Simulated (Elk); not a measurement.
## Energy-loss spectra of TiSe2 at finite momentum

What would EELS show for TiSe2 at finite q? The cell comes from an older database entry, whose edges can differ from later determinations, mostly by under a per cent.

Main program and level: Elk 11.2.3 (patched build); DFT, PBE, all-electron APW+lo, Dirac cores, scalar-relativistic bands, RPA, finite momentum transfer.

**1. Starting point**

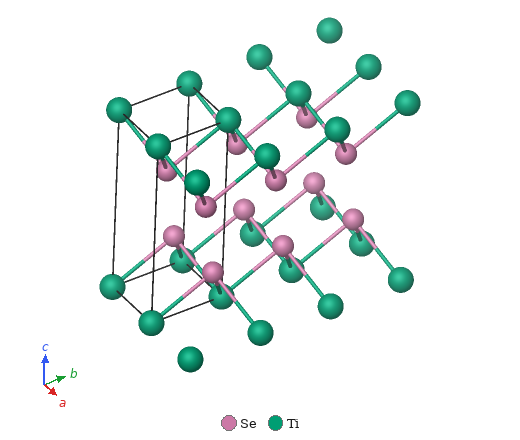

The cell as given, slightly off an axis (selenium pink, titanium teal). 2×3×1 cells are drawn. Bonds to atoms that aren't drawn are left out. Some periodic images of atoms are drawn too.

**2. Ground state**

The self-consistent density comes first; it also tells whether there is a gap, which decides the occupations and the need for a Drude term.

This step: DFT, PBE, all-electron APW+lo, Dirac cores, scalar-relativistic bands, ground state (Elk 11.2.3 (patched build)).

Input file elk.in:

```
tasks
  0
  120

xctype
  20

nempty
  14

lorbcnd
  .true.

rgkmax
  7.0

swidth
  0.0018375

maxscl
  100

epsengy
  1e-05

sppath
  './'

avec
  6.682071576697 0.000000000000 0.000000000000
  -3.341035788348 5.786843735325 0.000000000000
  0.000000000000 0.000000000000 11.345915652253

atoms
  2
  'Se.in'
  2
  0.666666666667 0.333333333333 0.744800000000   0.000 0.000 0.000
  0.333333333333 0.666666666667 0.255200000000   0.000 0.000 0.000
  'Ti.in'
  1
  0.000000000000 0.000000000000 0.000000000000   0.000 0.000 0.000

ngridk
  10 10 5
```

Run with:

```
$ OMP_NUM_THREADS=4 elk
```

Numbers of over 12 decimals in the logs are rounded to 6 here.

Output:

```text
┌─────────────────────────┐
│ Elk code version 11.2.3 │
└─────────────────────────┘

All units are atomic (Hartree, Bohr, etc.)

┌─────────────────────────────────────────────────┐
│ Ground-state run starting from atomic densities │
└─────────────────────────────────────────────────┘

Lattice vectors :
   6.682071577       0.000000000       0.000000000
  -3.341035788       5.786843735       0.000000000
   0.000000000       0.000000000       11.34591565

Reciprocal lattice vectors :
  0.9403049990      0.5428853443      -0.000000000
[...]
valence                     :    44.00000000
 interstitial                :    4.723700850
 muffin-tins (core leakage)
  species : 1 (Se)
[...]
atom 2                    :    32.49539652     (  0.6366163513E-04)
  species : 2 (Ti)
   atom 1                    :    20.28550611     ( -0.2200231428E-06)
 total in muffin-tins        :    85.27629915
 total calculated charge     :    89.99913735
 total charge                :    90.00000000
 error                       :   0.8626490168E-03

┌──────────────────────────────┐
│ Self-consistent loop stopped │
└──────────────────────────────┘

Wrote STATE.OUT
[key lines of the parts left out:]
total energy                :     -5714.4084094491
```

It took 36 s on 4 threads of Intel Xeon at 2.70GHz, shared host; peak memory 0.17 GiB; 2 min of CPU time.

Numbers from this step:

- total energy: -5714 Ha
- Fermi energy: 5.501 eV
- DOS at the Fermi level: 0.6783 states/eV/cell

There are states at the Fermi level within the smearing, so the occupations stay smeared.

**3. Loss at finite momentum**

The inverse dielectric function at finite momentum is what electrons and inelastic X-rays measure.

This step: DFT, PBE, all-electron APW+lo, Dirac cores, scalar-relativistic bands, RPA, finite momentum transfer (Elk 11.2.3 (patched build)).

elk.in, as its differences from that of step 2:

```diff
@@ -1,4 +1,12 @@
 tasks
-  0
-  120
+  320
+
+fxctype
+  1
+
+gmaxrf
+  2.2
+
+vecql
+  0.200000000000 0.000000000000 0.000000000000
 
@@ -17,9 +25,7 @@
 swidth
-  0.0018375
+  0.0073499
 
-maxscl
-  100
-
-epsengy
-  1e-05
+wplot
+  400 100 0
+  0.0 1.10248
```

Run with:

```
$ OMP_NUM_THREADS=4 elk
```

Output:

```text
┌─────────────────────────────────┐
│ Elk code version 11.2.3 started │
└─────────────────────────────────┘

Info(readinput): the functional depends on the density's gradient
 muffin-tin radial points multiplied by    2.00000
 (not where nrmtscf is given)

┌────────────────────┐
│ Current task : 320 │
└────────────────────┘
Info(checkmt): changed muffin-tin radius of species 1 (Se) from   2.4000 to   2.3868
Info(checkmt): changed muffin-tin radius of species 2 (Ti) from   2.4000 to   2.3868

Info(tddftlr):
 Dielectric tensor written to EPSILON_TDDFT.OUT
 Inverse written to EPSINV_TDDFT.OUT
 q-vector (lattice coordinates) :
  0.2000000000       0.000000000       0.000000000
 q-vector length :   0.2171541377

┌──────────────────┐
│ Elk code stopped │
└──────────────────┘
```

Wall time 25 min (4 threads); peak memory 0.25 GiB; 89 min of CPU time.

This step gave:

```
centre of weight of the strongest loss peak in the window : 20.70 eV
```

|q| = 0.41 Å⁻¹. The momentum lies along (0.87, 0.50, 0.00); sum at mesh points, not converged in k. The loss function −Im 1/ε(q,E), q = 0.41 Å⁻¹ by energy loss; read off at these points:

```csv
energy loss (eV),"loss function −Im 1/ε(q,E), q = 0.41 Å⁻¹"
2,0.0420
4,0.103
6,0.206
8,0.289
10,0.241
12,0.387
14,0.555
16,0.868
18,1.35
20,2.12
22,1.76
24,1.22
26,0.689
28,0.447
```

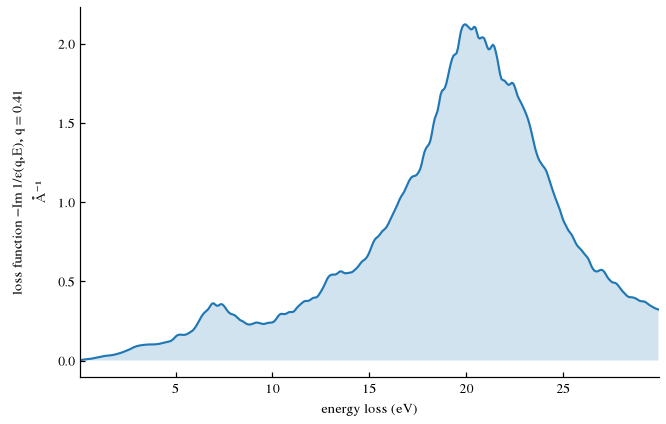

Loss function −Im 1/ε(q,E), q = 0.41 Å⁻¹ against energy loss.

The loss function −Im 1/ε(q,E), q = 0.41 Å⁻¹ has its highest peak at 19.9 eV.

**4. Results**

- centre of weight of the strongest loss peak in the window (loss at finite momentum, q = 0.41 per Å): 20.7 eV

At q = 0.41 Å⁻¹ the loss function has distinct maxima near 6.9 eV and 19.9 eV. Heights and fine structure depend on the k-mesh and the broadening typed. The window ends at 30 eV, and stronger loss can lie above it. 

[Machine, clock and banner lines and Python warnings are left out of the logs.]

[Logs are printed without paths, hosts, clocks, repeated set-up lines and the standing remarks that a program may print on its own settings, such as how far it seeks lower states.]

[Hosts, paths, dates, database ids (printed as entryN), source tags and the programs' standing remarks are cut or masked in the printed files.]
